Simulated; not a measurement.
# Dielectric function and optical constants of ZnO (zincite)

Wanted: where ZnO (zincite) starts to absorb, how strongly, and its refractive index.

Main program and level: unnamed code; DFT, PBE, plane-wave PAW, default files, scalar-relativistic, independent-particle optical response without local fields.

The experiments to compare with:

“Band structure of ZnO from resonant x-ray emission spectroscopy” (2008, arxiv:0805.4641) quotes from earlier work for ZnO, wurtzite (bulk crystal): band gap (fundamental direct gap at Gamma, experimental literature value) 3.4 eV [Rounded literature value quoted in passing for comparison with theory; sample, method and …].

## 1. The structure

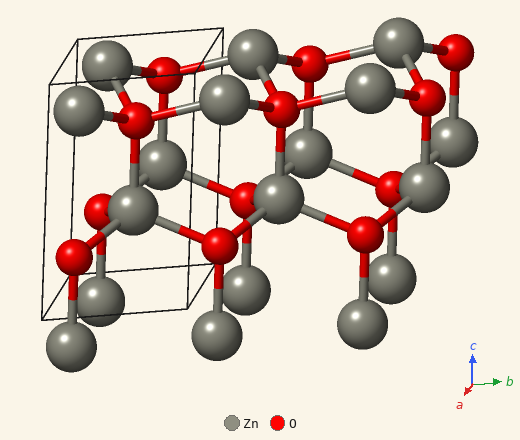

The starting structure, seen slightly off an axis (zinc grey, oxygen red). 2×3×1 cells are drawn. Some periodic images of atoms are drawn too.

## 2. Ground state and bands

First the ground state: is it a metal or has it a gap?

This step: DFT, PBE, plane-wave PAW, default files, scalar-relativistic, ground state.

Input file input.yaml:

```yaml
crystal:
  lattice:
    - [3.249308, 0.0, 0.0]
    - [-1.624654, 2.8139832727, 0.0]
    - [0.0, 0.0, 5.205709]
  atoms:
    - { symbol: Zn, position: [0.6666666667, 0.3333333333, 0.0] }
    - { symbol: Zn, position: [0.3333333333, 0.6666666667, 0.5] }
    - { symbol: O, position: [0.3333333333, 0.6666666667, 0.87901] }
    - { symbol: O, position: [0.6666666667, 0.3333333333, 0.37901] }
kpoints:
  mp_grid: { grid: [8, 8, 5] }
  band_path:
    path:
      - [[0.0, 0.0, 0.0], [0.5, 0.0, 0.0], [0.33333333, 0.33333333, 0.0], [0.0, 0.0, 0.0], [0.0, 0.0, 0.5], [0.5, 0.0, 0.5], [0.33333333, 0.33333333, 0.5], [0.0, 0.0, 0.5]]
      - [[0.5, 0.0, 0.5], [0.5, 0.0, 0.0]]
      - [[0.33333333, 0.33333333, 0.0], [0.33333333, 0.33333333, 0.5]]
    npoints: 7
scf:
  occupations: { method: fermi_dirac, width: 0.05 }
  n_extra_bands: 8
hamiltonian:
  xc: pbe
  pseudopotentials: { kind: paw }
output:
  forces: true
  stress: true
  populations: true
  write_bands: true
  write_density: true
  write_potential: true
  elf: true
  volumetric_format: npy
```

Launch:

```bash
$ dft run input.yaml --threads 4 --pin off --max-ram 8192MiB --backend cpu --events-out ev --progress --plain --runs-dir out
```

Numbers of over 12 decimals in the logs are rounded to 6 here.

The program printed:

```text
scf.n_extra_bands = 8 over 18 filled bands (N_el = 36.0): the run solves 26 bands
Engine: dft, aarch64-unknown-linux-gnu
Pseudopotentials: kind: paw
Pseudopotential: Zn, paw, valence charge 12, recommended cutoff 420 eV (normal), Zn.paw
Pseudopotential: O, paw, valence charge 6, recommended cutoff 420 eV (normal), O.paw
Functional definition: PBE
  parameter kappa = 0.804
  parameter beta = 0.066725
  exchange = pbe_x(kappa = kappa, mu = beta*pi^2/3)
  correlation = pbe_c(beta = beta)
Crystal: 4 atoms, lattice volume = 47.598 Å³
Basis set: ecut = 420 eV, 941 PW (Γ), exchange–correlation on 48×48×72 points (8 copies of the dense FFT grid, shifted against one another)
Bands: 26, of which v1, the nominal top of the filled ones, is band 18 counted from 1 (17 counted from 0)
Symmetry: 12 space group operations
Space group: P63mc (ITA 186), of the structure as read, at distance tolerance 3.6e-5 Å
k-points: 30 of 320 (time reversal used)
Non-local potential: Zn, projectors of the file, l = 0: 2, l = 1: 2, l = 2: 3, l = 3: 1
Non-local potential: O, projectors of the file, l = 0: 2, l = 1: 2, l = 2: 1
PAW form: soft (Blöchl's): semilocal exchange-correlation on the pseudo side does not see the compensation charge
PAW one-centre angular grid: Zn, 590 points (default); XC on 64 Gauss nodes
PAW one-centre angular grid: O, 110 points (default); XC on 64 Gauss nodes
Initial density: superposition of atomic densities (neutral atoms: chi_scale 0, normalization atom), corrected by the library's trained network
Initial wavefunctions: pseudopotential atomic-orbital guess
Functional: x = pbe(κ = 0.804, μ = 0.219515), c = pbe(β = 0.066725)
SCF iter   1: F=—  HF=-7773.664881 eV  |F-HF|=—  |Δ(HF+E_count)|=         —  Δρ=6.64e-4  dr2=6.39e-5  ethr=1.77e-3  ⟨swp⟩=6.2  Hψ=3665  notcnv=0  defer=2
preconditioner: auto → Resta (q_TF=auto, 2.604 Å⁻¹)  ε∞=5.4  [insulator: Δε(μ)=0.806 eV  Ē_g=15.321 eV  σ=0.050 eV  W_gap=1.00  n_scr=22 (ndim 8)  ℏωp=32.3 eV  f_vac=0.035  D(μ)=0.00/eV (n_scr^D=0)  ε∞_Penn≈5.4]
SCF iter   2: F=—  HF=-7773.666006 eV  |F-HF|=—  |Δ(HF+E_count)|=   1.12e-3  Δρ=4.02e-4  dr2=2.56e-5  ethr=1.77e-7  ⟨swp⟩=2.9  Hψ=1787  notcnv=0  defer=21
SCF iter   3: F=—  HF=-7773.666088 eV  |F-HF|=—  |Δ(HF+E_count)|=   8.26e-5  Δρ=2.25e-4  dr2=1.05e-5  ethr=7.10e-8  ⟨swp⟩=2.0  Hψ=1168  notcnv=0  defer=21
SCF iter   4: F=—  HF=-7773.666129 eV  |F-HF|=—  |Δ(HF+E_count)|=   4.10e-5  Δρ=7.50e-5  dr2=1.91e-6  ethr=2.91e-8  ⟨swp⟩=2.0  Hψ=1225  notcnv=0  defer=21
SCF iter   5: F=—  HF=-7773.666130 eV  |F-HF|=—  |Δ(HF+E_count)|=   1.83e-7  Δρ=2.21e-5  dr2=1.82e-7  ethr=5.30e-9  ⟨swp⟩=2.2  Hψ=1215  notcnv=0  defer=21
SCF iter   6: F=-7773.666130 eV  HF=-7773.666130 eV  |F-HF|=8.24e-8  |Δ(HF+E_count)|=   1.58e-7  Δρ=1.04e-5  dr2=2.65e-8  ethr=2.78e-10  ⟨swp⟩=11.1  Hψ=5425  notcnv=0
SCF 1 converged in 6 iterations: F = -7773.666130 eV  dr2 = 2.65e-8
  greatest PAW one-centre occupation: 0.987 electrons in one spin orbital (limit 2), on the Zn atom at site 0 (counted from 0), in its partial waves of l = 2
NSCF: frozen V_eff on 66 k-points
SCF converged after 6 iterations
Free energy (F): -7773.666130 eV
Harris-Foulkes:  -7773.666130 eV  (|F-HF|=8.24e-8)
Internal energy: -7773.666126 eV  (E = F + TS)
E sigma→0 (E₀):  -7773.666128 eV
Entropy (-TS):   -0.000004 eV (-0.001 meV/atom)
Fermi energy:    7.660552 eV
--- Per-component energies (eV) ---
  E_band       = 65.625125
  E_kinetic    = 611.975419
  E_local      = -4003.451778  (includes V_loc(G=0)·N_el)
  E_nonlocal   = 1335.429909
  E_hartree    = 1645.555360
  E_xc         = -420.048686
  E_vxc        = -289.986757  (∫ρ·V_xc dr)
  E_paw        = -3980.535848  (= ΣΔE_a)
  E_vpaw       = -879.459707  (= ΣTr[D̂ρ^β])
  E_aug_tail   = 0.004244  (compensation charges beyond the density's cutoff)
  E_ewald      = -2962.594745
  E_smearing   = -0.000004  (= −TS)
  E_closure    = -0.000000  (closes the sum)
  Σ components = -7773.666130   (vs F -7773.666130, Δ=0.00e0)
--- Forces (eV/Å), atoms counted from 1 ---
  atom   1  Zn    -0.00000000     0.00000000    -0.06989285
  atom   2  Zn     0.00000000    -0.00000000    -0.06989285
  atom   3  O     -0.00000000     0.00000000     0.06989446
  atom   4  O      0.00000000    -0.00000000     0.06989446
  max |Σ_I F_I| component: 3.23e-6 eV/Å
--- Stress (GPa, compression-positive) ---
        4.344859       0.000000      -0.000000
        0.000000       4.344859       0.000000
        0.000000      -0.000000       6.051111
  P = ⅓ Tr σ = 4.9136 GPa (49.136 kbar)
--- Band table (eV; the first three rows and the last of 30) ---
  k-point 0: bands = [... 14 lower, 6.4118, 7.1495, 7.2220, 7.2220, 8.0264, 12.4529, 15.4878, 20.0995, ... 4 higher]
  k-point 1: bands = [... 14 lower, 6.4907, 6.4907, 7.1461, 7.1461, 8.8641, 12.1202, 15.7889, 20.0909, ... 4 higher]
  k-point 2: bands = [... 14 lower, 6.6962, 6.6962, 6.9467, 6.9467, 10.0895, 11.2530, 16.6823, 18.1723, ... 4 higher]
  k-point 29: bands = [... 14 lower, 4.4221, 4.9905, 5.8291, 6.0236, 14.3138, 14.6605, 15.4610, 15.9028, ... 4 higher]
--- Löwdin populations: 4 sites ---
  site symbol       q [e]
     0     Zn     10.5733
     1     Zn     10.5733
     2      O      7.2544
     3      O      7.2544
  spilling = 0.009577 (of n_electrons = 36.000000)
```

Elapsed: 2.5 s, on 4 threads of Arm Neoverse V2, shared host; peak memory 0.37 GiB.

This step gave:

```
free energy                  : -7773.6661 eV
Fermi energy                 : 7.661 eV
gap by band count            : 0.8044 eV
electrons                    : 36
symmetry operations          : 12
pressure                     : 4.914 GPa
volume                       : 47.60 Å³
gap on the path              : 0.8044 eV
least direct gap on the path : 0.8044 eV
```

There is a gap, 0.80 eV on the path, so no carriers' term is needed. The cell is left with a pressure of 4.9 GPa and forces up to 0.07 eV/Å, as it stands unrelaxed at this level.

The electronic bands at the labelled points (eV, zero at the Fermi level; v1 is the highest filled band, c1 the lowest empty one):

| point | v4 | v3 | v2 | v1 | c1 | c2 | c3 | c4 |
| --- | --- | --- | --- | --- | --- | --- | --- | --- |
| Γ | -1.25 | -0.51 | -0.44 | -0.44 | 0.37 | 4.79 | 7.83 | 12.44 |
| M | -3.26 | -2.71 | -1.72 | -1.26 | 5.35 | 6.44 | 7.20 | 8.06 |
| K | -3.96 | -2.35 | -2.35 | -2.14 | 7.26 | 7.26 | 7.27 | 7.71 |
| Γ | -1.25 | -0.51 | -0.44 | -0.44 | 0.37 | 4.79 | 7.83 | 12.44 |
| A | -0.84 | -0.84 | -0.84 | -0.84 | 3.03 | 3.03 | 9.69 | 9.69 |
| L | -1.94 | -1.94 | -1.79 | -1.79 | 5.30 | 5.30 | 7.99 | 7.99 |
| H | -3.11 | -3.11 | -1.66 | -1.66 | 7.58 | 7.58 | 7.60 | 7.60 |
| A | -0.84 | -0.84 | -0.84 | -0.84 | 3.03 | 3.03 | 9.69 | 9.69 |
| jump to L | -1.94 | -1.94 | -1.79 | -1.79 | 5.30 | 5.30 | 7.99 | 7.99 |
| M | -3.26 | -2.71 | -1.72 | -1.26 | 5.35 | 6.44 | 7.20 | 8.06 |
| jump to K | -3.96 | -2.35 | -2.35 | -2.14 | 7.26 | 7.26 | 7.27 | 7.71 |
| H | -3.11 | -3.11 | -1.66 | -1.66 | 7.58 | 7.58 | 7.60 | 7.60 |

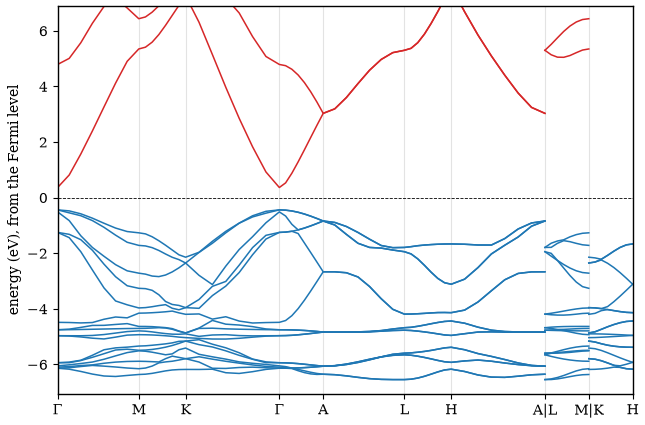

Electronic bands along the path; lines of filled and empty bands in two colours.

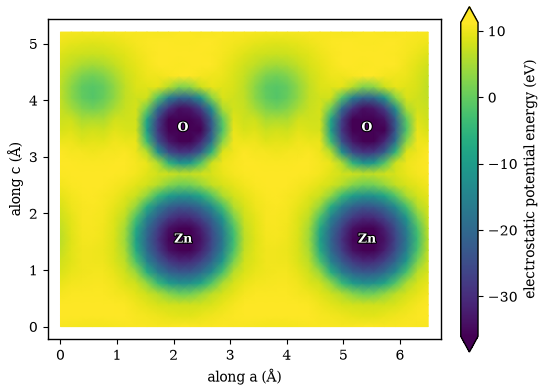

Electrostatic potential energy in the ac plane at fractional y = 0.333, with atoms of Zn and O within 0.2 Å of it. With pseudopotentials it is smooth inside the atoms' cores, unlike the true potential. The map starts off the cell's origin, so that atoms lie inside it.

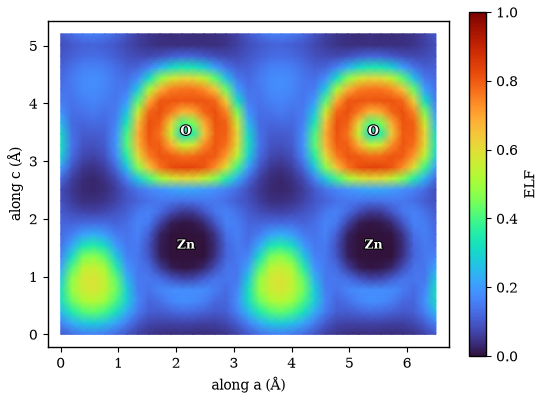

ELF in the ac plane at fractional y = 0.333, with atoms of Zn and O within 0.2 Å of it. It is the smooth field of the valence electrons, not physical close to the nuclei. The map starts off the cell's origin, so that atoms lie inside it.

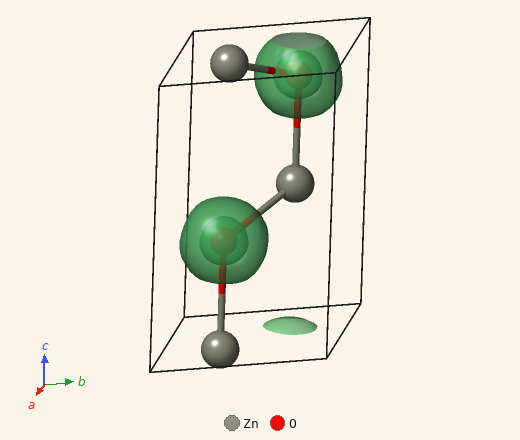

Surface of ELF = 0.75.

[end of part 1 of 2]

[Logs are printed without paths, hosts, clocks, repeated set-up lines and the standing remarks that a program may print on its own settings, such as how far it seeks lower states.]

[Hosts, paths, dates, database ids (printed as entryN), source tags and the programs' standing remarks are cut or masked in the printed files.]
